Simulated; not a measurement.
# H4BrN: checks on the settings of a gradient run

More tests of how the quadrupolar parameters of H4BrN respond to changes of cell, atoms or settings. The cell is a structure deposited in the COD. Its positions were relaxed in an earlier run. Planned: a check of algorithm with kind; a check of ecutrho_ratio.

Program: an electronic-structure code. Level of theory: DFT, PBE, plane-wave PAW, default files, scalar-relativistic, as far as a step names no other. These are calculated values, not measurements.

### 1 Starting point

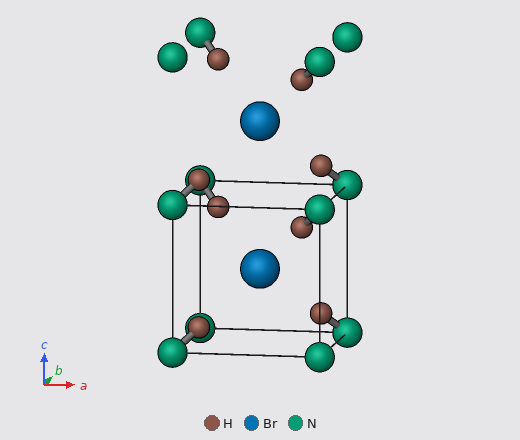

Start, viewed slightly off an axis; hydrogen brown, bromine blue, nitrogen teal. 1×1×2 cells are drawn. Atoms on the faces are drawn again on the opposite ones.

Coordinates:

```cif
data_structure
_symmetry_space_group_name_H-M 'P 1'
_symmetry_Int_Tables_number 1
_cell_length_a 4.0000
_cell_length_b 4.0000
_cell_length_c 4.0000
_cell_angle_alpha 90.000
_cell_angle_beta 90.000
_cell_angle_gamma 90.000
_cell_volume 64.00
loop_
_atom_site_label
_atom_site_type_symbol
_atom_site_fract_x
_atom_site_fract_y
_atom_site_fract_z
_atom_site_occupancy
H1 H 0.15030 0.15030 0.15030 1
H2 H 0.15030 0.84970 0.84970 1
H3 H 0.84970 0.84970 0.15030 1
H4 H 0.84970 0.15030 0.84970 1
Br1 Br 0.50000 0.50000 0.50000 1
N1 N 0.00000 0.00000 0.00000 1
```

The earlier run gave: gap on the mesh 4.23 eV, largest force 0.008 eV/Å, pressure 1.2 GPa.

Site by site (atoms counted from 1):

```tsv
site	atoms	first shell	V_zz (10²¹ V/m²)	η	C_Q (MHz)
H	1, 2, 3, 4	1 N at 1.04 Å	2.73	0.00	0.189 (²H)
Br	5	4 H at 2.42 Å; also 8 N at 3.46 Å	0.00	–	0 (⁸¹Br)
N	6	4 H at 1.04 Å	0.00	–	0 (¹⁴N)
```

V_zz is the principal component of the electric field gradient with the largest magnitude, η = (V_xx − V_yy)/V_zz and C_Q = eQV_zz/h. Q values from Pyykkö, Mol. Phys. 116, 1328 (2018).

### 2 Settings changed: scf.algorithm = direct_min, scf.eigensolver.kind = davidson

Input file input.yaml:

```yaml
crystal:
  lattice:
    - [4.0, 0.0, 0.0]
    - [0.0, 4.0, 0.0]
    - [0.0, 0.0, 4.0]
  atoms:
    - { symbol: H, position: [0.1503031953, 0.1503031953, 0.1503031953] }
    - { symbol: H, position: [0.1503031953, 0.8496968047, 0.8496968047] }
    - { symbol: H, position: [0.8496968047, 0.8496968047, 0.1503031953] }
    - { symbol: H, position: [0.8496968047, 0.1503031953, 0.8496968047] }
    - { symbol: Br, position: [0.5, 0.5, 0.5] }
    - { symbol: "N", position: [0.0, 0.0, 0.0] }
kpoints:
  mp_grid: { grid: [7, 7, 7] }
scf:
  occupations: { method: fermi_dirac, width: 0.02 }
  algorithm: direct_min
  eigensolver: { kind: davidson }
hamiltonian:
  xc: pbe
  pseudopotentials: { kind: paw }
output:
  forces: true
  stress: true
  populations: true
  efg:
    quadrupole_moments_barn: { H: 0.00285783, Br: 0.2579, "N": 0.02044 }
    contact_densities: true
  write_density: true
  write_potential: true
  elf: true
  volumetric_format: npy
```

On the command line:

```sh
> dft run input.yaml --threads 1 --pin off --max-ram 2560MiB --backend cpu --events-out ev --progress --plain --runs-dir out
```

Output:

```text
Warning: RAYON_NUM_THREADS=1 ignored (pool sized by the plan → 1); use --threads N
Engine: dft, aarch64-unknown-linux-gnu
Pseudopotentials: kind: paw
Pseudopotential: H, paw, valence charge 1, recommended cutoff 420 eV (normal), H.paw
Pseudopotential: Br, paw, valence charge 7, recommended cutoff 420 eV (normal), Br.paw
Pseudopotential: N, paw, valence charge 5, recommended cutoff 420 eV (normal), N.paw
Functional definition: PBE
  parameter kappa = 0.804
  parameter beta = 0.06672455060314922
  exchange = pbe_x(kappa = kappa, mu = beta*pi^2/3)
  correlation = pbe_c(beta = beta)
Crystal: 6 atoms, lattice volume = 64.000 Å³
Basis set: ecut = 420 eV, 1237 PW (Γ), exchange–correlation on 54×54×54 points (8 copies of the dense FFT grid, shifted against one another)
Bands: 14, of which v1, the nominal top of the filled ones, is band 8 counted from 1 (7 counted from 0)
Symmetry: 24 space group operations
Space group: P-43m (ITA 215), of the structure as read, at distance tolerance 4.0e-5 Å
k-points: 20 of 343 (time reversal used)
Non-local potential: H, projectors of the file, l = 0: 2, l = 1: 1
Non-local potential: Br, projectors of the file, l = 0: 2, l = 1: 2, l = 2: 2
Non-local potential: N, projectors of the file, l = 0: 2, l = 1: 2, l = 2: 1
PAW form: soft (Blöchl's): semilocal exchange-correlation on the pseudo side does not see the compensation charge
PAW one-centre angular grid: H, 110 points (default); XC on 64 Gauss nodes
PAW one-centre angular grid: Br, 110 points (default); XC on 64 Gauss nodes
PAW one-centre angular grid: N, 110 points (default); XC on 64 Gauss nodes
Initial density: superposition of atomic densities (neutral atoms: chi_scale 0, normalization atom), corrected by the library's trained network
Initial wavefunctions: pseudopotential atomic-orbital guess
Functional: x = pbe(κ = 0.804, μ = 0.2195149727645171), c = pbe(β = 0.06672455060314922)
SCF iter   1: F=—  HF=-3233.853438 eV  |F-HF|=—  |Δ(HF+E_count)|=         —  Δρ=6.71e-4  dr2=1.94e-4  ethr=1.77e-3  ⟨swp⟩=8.9  Hψ=1447  notcnv=0
preconditioner: auto → none  [insulator: Δε(μ)=4.217 eV  Ē_g=15.431 eV  σ=0.020 eV  W_gap=1.00  n_scr=6 (ndim 8)  ℏωp=18.6 eV  f_vac=0.000  D(μ)=0.00/eV (n_scr^D=0)  ε∞_Penn≈2.4]
iter 2 solved again at ethr=6.20e-8 eV; its pass at ethr=1.21e-6 eV (dr2=9.91e-6 eV) is discarded
SCF iter   2: F=—  HF=-3233.851444 eV  |F-HF|=—  |Δ(HF+E_count)|=   1.99e-3  Δρ=1.79e-4  dr2=9.87e-6  ethr=6.20e-8  ⟨swp⟩=2.1  Hψ=1381  notcnv=0
SCF iter   3: F=—  HF=-3233.851445 eV  |F-HF|=—  |Δ(HF+E_count)|=   1.47e-6  Δρ=3.65e-5  dr2=6.92e-7  ethr=6.17e-8  ⟨swp⟩=3.0  Hψ=521  notcnv=0
SCF iter   4: F=—  HF=-3233.851445 eV  |F-HF|=—  |Δ(HF+E_count)|=   2.03e-7  Δρ=6.83e-6  dr2=4.80e-8  ethr=4.33e-9  ⟨swp⟩=2.5  Hψ=452  notcnv=0
SCF iter   5: F=-3233.851445 eV  HF=-3233.851445 eV  |F-HF|=8.64e-10  |Δ(HF+E_count)|=   1.67e-8  Δρ=1.45e-6  dr2=1.10e-9  ethr=3.00e-10  ⟨swp⟩=2.0  Hψ=440  notcnv=0
SCF 1 converged in 5 iterations: F = -3233.851445 eV  dr2 = 1.10e-9
  Residual-converged pass: ⟨swp⟩=6.2  Hψ=1066  notcnv=0  max |occ|·‖R‖ = 9.9e-9 eV (tolerance 1.0e-8 eV)  dr2=1.21e-9  dr2_onsite=6.10e-11  max |Δocc| = 0.0e0
SCF converged after 5 iterations
Stability not checked: this state was not tested for a lower state beside it, because a direct minimisation reached the state, and no test of it is asked (direct_minimisation; see scf.lower_state_search)
Free energy (F): -3233.851445 eV
Harris-Foulkes:  -3233.851445 eV  (|F-HF|=8.64e-10)
Internal energy: -3233.851445 eV  (E = F + TS)
E sigma→0 (E₀):  -3233.851445 eV
Fermi energy:    3.254439 eV
--- Per-component energies (eV) ---
  E_band       = -93.167171
  E_kinetic    = 320.270615
  E_local      = -634.299016  (includes V_loc(G=0)·N_el)
  E_nonlocal   = 122.867669
  E_hartree    = 178.800057
  E_xc         = -359.725601
  E_vxc        = -225.207781  (∫ρ·V_xc dr)
  E_paw        = -2376.956405  (= ΣΔE_a)
  E_vpaw       = -34.394686  (= ΣTr[D̂ρ^β])
  E_aug_tail   = -0.004789  (compensation charges beyond the density's cutoff)
  E_ewald      = -484.803974
  E_smearing   = -0.000000  (= −TS)
  E_closure    = -0.000000  (closes the sum)
  Σ components = -3233.851445   (vs F -3233.851445, Δ=0.00e0)
--- Forces (eV/Å), atoms counted from 1 ---
  atom   1  H      0.00451465     0.00451465     0.00451465
  atom   2  H      0.00451465    -0.00451465    -0.00451465
  atom   3  H     -0.00451465    -0.00451465     0.00451465
  atom   4  H     -0.00451465     0.00451465    -0.00451465
  atom   5  Br     0.00000000    -0.00000000     0.00000000
  atom   6  N     -0.00000000    -0.00000000    -0.00000000
  max |Σ_I F_I| component: 2.95e-17 eV/Å
--- Stress (GPa, compression-positive) ---
        1.249540      -0.000000       0.000000
        0.000000       1.249540      -0.000000
       -0.000000      -0.000000       1.249540
  P = ⅓ Tr σ = 1.2495 GPa (12.495 kbar)
--- PAW observables at the nuclei: V_zz in 10²¹ V/m², potentials from the cell's mean, atoms counted from 1 ---
  atom   1  H  V_zz =    +2.733200   η = 0.0000   by run symmetry: allowed   C_q = +0.1889 MHz
            electrostatic potential = -34.653764 V   contact ρ = 2.952230 e/Å³
  atom   2  H  V_zz =    +2.733200   η = 0.0000   by run symmetry: allowed   C_q = +0.1889 MHz
            electrostatic potential = -34.653764 V   contact ρ = 2.952230 e/Å³
  atom   3  H  V_zz =    +2.733200   η = 0.0000   by run symmetry: allowed   C_q = +0.1889 MHz
            electrostatic potential = -34.653764 V   contact ρ = 2.952230 e/Å³
  atom   4  H  V_zz =    +2.733200   η = 0.0000   by run symmetry: allowed   C_q = +0.1889 MHz
            electrostatic potential = -34.653764 V   contact ρ = 2.952230 e/Å³
  atom   5  Br V_zz =    -0.000000   η = 0.0000   by run symmetry: forbidden   C_q = -0.0000 MHz
            electrostatic potential = -4904.334238 V   contact ρ = 293237.642132 e/Å³
  atom   6  N  V_zz =    -0.000000   η = 0.0000   by run symmetry: forbidden   C_q = -0.0000 MHz
            electrostatic potential = -506.648231 V   contact ρ = 1411.215855 e/Å³
--- Band table (eV; the first three rows and the last of 20) ---
  k-point 0: bands = ["-17.0862", "-11.5291", "-6.3319", "-6.3319", "-6.3319", "1.0671", "1.0671", "1.0671", "5.3406", "8.1238", "8.1238", "10.7932", "10.7932", "10.7932"]
  k-point 1: bands = ["-17.0705", "-11.5386", "-6.3476", "-6.3167", "-6.3167", "0.6271", "1.0424", "1.0424", "5.8469", "8.3095", "8.5957", "10.7079", "10.7079", "10.8581"]
  k-point 2: bands = ["-17.0343", "-11.5619", "-6.3717", "-6.2811", "-6.2811", "-0.1462", "0.9854", "0.9854", "6.8915", "8.8642", "9.5076", "10.5871", "10.5871", "11.1186"]
  k-point 19: bands = ["-16.9050", "-11.2427", "-6.5554", "-6.5492", "-6.5492", "-0.2278", "-0.2278", "-0.1573", "8.5407", "9.0547", "9.0547", "10.5722", "11.3033", "11.3033"]
--- Löwdin populations: 6 sites ---
  site symbol       q [e]
     0      H      0.6796
     1      H      0.6796
     2      H      0.6796
     3      H      0.6796
     4     Br      7.6246
     5      N      5.4925
  spilling = 0.010289 (of n_electrons = 16.000000)
```

Wall time 5 s (1 thread of Arm Neoverse V1, shared host); peak memory 0.31 GiB.

The run ends with gap on the mesh 4.23 eV, largest force 0.008 eV/Å, pressure 1.2 GPa.

Beside the values of step 1 (V_zz in 10²¹ V/m²):

```csv
site,atoms,"V_zz, PBE relaxed","V_zz, new settings","η, PBE relaxed","η, new settings"
H,"1, 2, 3, …",2.73,2.73,0.00,0.00
Br,5,0.00,0.00,–,–
N,6,0.00,0.00,–,–
```

The sizes of the gradients above 0.15 moved by less than 0.1 % at any site. The free energy stayed within 0.1 meV/atom.

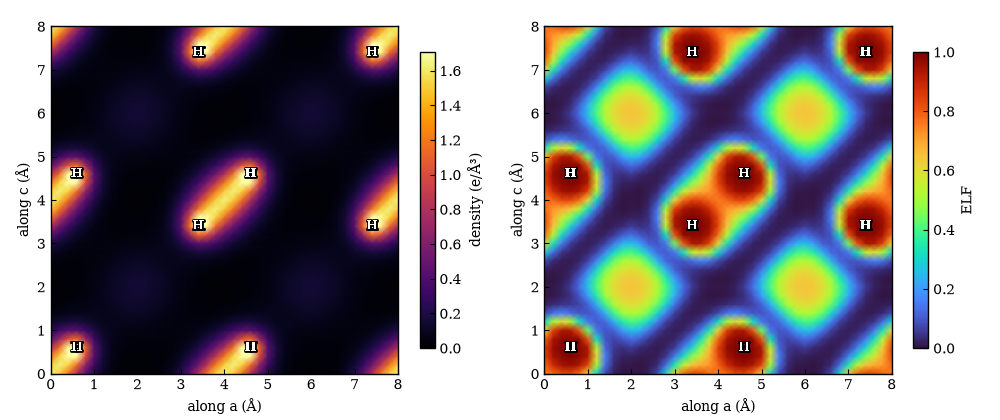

Density (left) and ELF (right) in a lattice plane of the grid's cell (edges 4.00 and 4.00 Å, at 0.150 of the third edge), which holds H. Only atoms in the plane are labelled; the density scale stops at 1.71 e/Å³. Both are smooth fields of the valence electrons: close to the nuclei they are not physical.

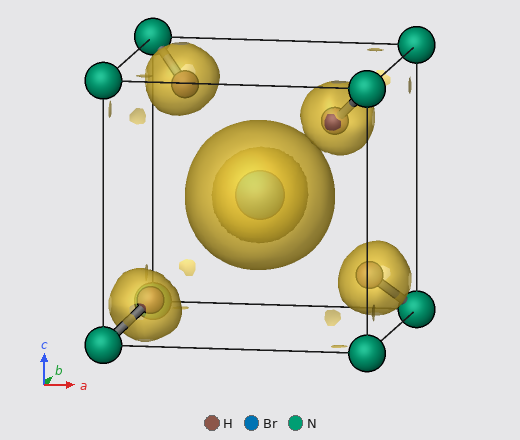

Surface of ELF = 0.83, drawn in one cell.

Maxima of ELF outside the ion cores: 1.00 at H; 0.89 in the shell around Br, 0.9 Å from Br.

### 3 A check on settings: basis.ecutrho_ratio = 12

input.yaml, as its differences from that of step 2:

```diff
@@ -16,4 +16,2 @@
   occupations: { method: fermi_dirac, width: 0.02 }
-  algorithm: direct_min
-  eigensolver: { kind: davidson }
 hamiltonian:
@@ -28,5 +26,3 @@
     contact_densities: true
-  write_density: true
-  write_potential: true
-  elf: true
-  volumetric_format: npy
+basis:
+  ecutrho_ratio: 12
```

On the command line:

```sh
> dft run input.yaml --threads 1 --pin off --max-ram 2560MiB --backend cpu --events-out ev --progress --plain --runs-dir out
```

Output:

```text
Warning: RAYON_NUM_THREADS=1 ignored (pool sized by the plan → 1); use --threads N
[... 10 set-up lines as earlier in the session ...]
Crystal: 6 atoms, lattice volume = 64.000 Å³
Basis set: ecut = 420 eV, 1237 PW (Γ), exchange–correlation on 96×96×96 points (8 copies of the dense FFT grid, shifted against one another)
Bands: 14, of which v1, the nominal top of the filled ones, is band 8 counted from 1 (7 counted from 0)
[... 2 set-up lines as earlier in the session ...]
k-points: 20 of 343 (time reversal used)
[... 10 set-up lines as earlier in the session ...]
SCF iter   1: F=—  HF=-3233.853272 eV  |F-HF|=—  |Δ(HF+E_count)|=         —  Δρ=7.59e-4  dr2=2.06e-4  ethr=1.77e-3  ⟨swp⟩=5.5  Hψ=1714  notcnv=0
preconditioner: auto → none  [insulator: Δε(μ)=4.217 eV  Ē_g=15.431 eV  σ=0.020 eV  W_gap=1.00  n_scr=6 (ndim 8)  ℏωp=18.6 eV  f_vac=0.000  D(μ)=0.00/eV (n_scr^D=0)  ε∞_Penn≈2.4]
SCF iter   2: F=—  HF=-3233.851942 eV  |F-HF|=—  |Δ(HF+E_count)|=   1.33e-3  Δρ=3.03e-4  dr2=2.21e-5  ethr=1.29e-6  ⟨swp⟩=3.4  Hψ=816  notcnv=0  defer=29
SCF iter   3: F=—  HF=-3233.851451 eV  |F-HF|=—  |Δ(HF+E_count)|=   4.91e-4  Δρ=8.27e-5  dr2=2.09e-6  ethr=1.38e-7  ⟨swp⟩=2.0  Hψ=411  notcnv=0  defer=29
SCF iter   4: F=—  HF=-3233.851449 eV  |F-HF|=—  |Δ(HF+E_count)|=   1.94e-6  Δρ=2.66e-5  dr2=4.77e-7  ethr=1.31e-8  ⟨swp⟩=2.0  Hψ=411  notcnv=0  defer=29
iter 5 did not close the SCF: its close was put off for the readings that it lacked (scf_convergence_deferred on its scf_iter line)
SCF iter   5: F=-3233.851449 eV  HF=-3233.851449 eV  |F-HF|=4.36e-8  |Δ(HF+E_count)|=   6.19e-9  Δρ=1.11e-5  dr2=5.68e-8  ethr=2.98e-9  ⟨swp⟩=2.0  Hψ=409  notcnv=0  defer=29
SCF iter   6: F=-3233.851449 eV  HF=-3233.851449 eV  |F-HF|=2.57e-9  |Δ(HF+E_count)|=   1.57e-8  Δρ=3.03e-6  dr2=4.37e-9  ethr=3.55e-10  ⟨swp⟩=6.8  Hψ=1292  notcnv=0
SCF 1 converged in 6 iterations: F = -3233.851449 eV  dr2 = 4.37e-9
SCF converged after 6 iterations
Free energy (F): -3233.851449 eV
Harris-Foulkes:  -3233.851449 eV  (|F-HF|=2.57e-9)
Internal energy: -3233.851449 eV  (E = F + TS)
E sigma→0 (E₀):  -3233.851449 eV
Fermi energy:    3.254437 eV
--- Per-component energies (eV) ---
  E_band       = -93.167051
  E_kinetic    = 320.270834
  E_local      = -634.304129  (includes V_loc(G=0)·N_el)
  E_nonlocal   = 122.867847
  E_hartree    = 178.800119
  E_xc         = -359.725758
  E_vxc        = -225.207935  (∫ρ·V_xc dr)
  E_paw        = -2376.956387  (= ΣΔE_a)
  E_vpaw       = -34.394677  (= ΣTr[D̂ρ^β])
  E_aug_tail   = -0.000000  (compensation charges beyond the density's cutoff)
  E_ewald      = -484.803974
  E_smearing   = -0.000000  (= −TS)
  E_closure    = 0.000000  (closes the sum)
  Σ components = -3233.851449   (vs F -3233.851449, Δ=0.00e0)
--- Forces (eV/Å), atoms counted from 1 ---
  atom   1  H      0.00451634     0.00451634     0.00451634
  atom   2  H      0.00451634    -0.00451634    -0.00451634
  atom   3  H     -0.00451634    -0.00451634     0.00451634
  atom   4  H     -0.00451634     0.00451634    -0.00451634
  atom   5  Br     0.00000000    -0.00000000     0.00000000
  atom   6  N     -0.00000000     0.00000000    -0.00000000
  max |Σ_I F_I| component: 4.63e-17 eV/Å
--- Stress (GPa, compression-positive) ---
        1.249650       0.000000       0.000000
        0.000000       1.249650      -0.000000
       -0.000000      -0.000000       1.249650
  P = ⅓ Tr σ = 1.2497 GPa (12.497 kbar)
--- PAW observables at the nuclei: V_zz in 10²¹ V/m², potentials from the cell's mean, atoms counted from 1 ---
  atom   1  H  V_zz =    +2.732824   η = 0.0000   by run symmetry: allowed   C_q = +0.1888 MHz
            electrostatic potential = -34.659872 V   contact ρ = 2.952225 e/Å³
  atom   2  H  V_zz =    +2.732824   η = 0.0000   by run symmetry: allowed   C_q = +0.1888 MHz
            electrostatic potential = -34.659872 V   contact ρ = 2.952225 e/Å³
  atom   3  H  V_zz =    +2.732824   η = 0.0000   by run symmetry: allowed   C_q = +0.1888 MHz
            electrostatic potential = -34.659872 V   contact ρ = 2.952225 e/Å³
  atom   4  H  V_zz =    +2.732824   η = 0.0000   by run symmetry: allowed   C_q = +0.1888 MHz
            electrostatic potential = -34.659872 V   contact ρ = 2.952225 e/Å³
  atom   5  Br V_zz =    -0.000000   η = 0.0000   by run symmetry: forbidden   C_q = -0.0000 MHz
            electrostatic potential = -4904.334899 V   contact ρ = 293237.642730 e/Å³
  atom   6  N  V_zz =    +0.000000   η = 0.0000   by run symmetry: forbidden   C_q = +0.0000 MHz
            electrostatic potential = -506.646415 V   contact ρ = 1411.215845 e/Å³
--- Band table (eV; the first three rows and the last of 20) ---
  k-point 0: bands = ["-17.0862", "-11.5292", "-6.3318", "-6.3318", "-6.3318", "1.0670", "1.0670", "1.0670", "5.3406", "8.1238", "8.1238", "10.7932", "10.7932", "10.7932"]
  k-point 1: bands = ["-17.0705", "-11.5386", "-6.3475", "-6.3167", "-6.3167", "0.6270", "1.0424", "1.0424", "5.8469", "8.3096", "8.5957", "10.7080", "10.7080", "10.8581"]
  k-point 2: bands = ["-17.0343", "-11.5619", "-6.3717", "-6.2810", "-6.2810", "-0.1462", "0.9854", "0.9854", "6.8915", "8.8642", "9.5076", "10.5871", "10.5871", "11.1187"]
  k-point 19: bands = ["-16.9049", "-11.2428", "-6.5554", "-6.5492", "-6.5492", "-0.2278", "-0.2278", "-0.1573", "8.5408", "9.0547", "9.0547", "10.5723", "11.3034", "11.3034"]
--- Löwdin populations: 6 sites ---
  site symbol       q [e]
     0      H      0.6796
     1      H      0.6796
     2      H      0.6796
     3      H      0.6796
     4     Br      7.6246
     5      N      5.4925
  spilling = 0.010289 (of n_electrons = 16.000000)
```

Wall time 4.3 s (1 thread of Arm Neoverse V1, shared host); peak memory 0.38 GiB.

At the end: gap on the mesh 4.23 eV, largest force 0.008 eV/Å, pressure 1.2 GPa.

What changed since step 1 (V_zz in 10²¹ V/m²):

```csv
site,atoms,"V_zz, PBE relaxed","V_zz, ecutrho_ratio 12","η, PBE relaxed","η, ecutrho_ratio 12"
H,"1, 2, 3, …",2.73,2.73,0.00,0.00
Br,5,0.00,0.00,–,–
N,6,0.00,0.00,–,–
```

The sizes of the gradients above 0.15 moved by less than 0.1 % at any site. The free energy stayed within 0.1 meV/atom.

### 4 What came out

| quantity | value |
| --- | --- |
| state (step 1) | gap on the mesh 4.23 eV, largest force 0.008 eV/Å, pressure 1.2 GPa |
| V_zz by site, step 1 (10²¹ V/m²) | H 2.73, Br 0.00, N 0.00 |
| largest C_Q in size, step 1 | 0.189 MHz, ²H at H |
| step 2 (scf.algorithm = direct_min, scf.eigensolver.kind = davidson) against step 1 | less than 0.1 % at any site |
| step 3 (basis.ecutrho_ratio = 12) against step 1 | less than 0.1 % at any site |

What this shows: Site H (1 N at 1.04 Å) carries the largest gradient. At Br, N the site symmetry forces it to zero. The lattice is static: at room temperature ammonium may turn and average the couplings of its hydrogen.

These are semilocal Kohn-Sham gaps, which aren't the measured quantity. Such gaps usually fall short of the measured ones.
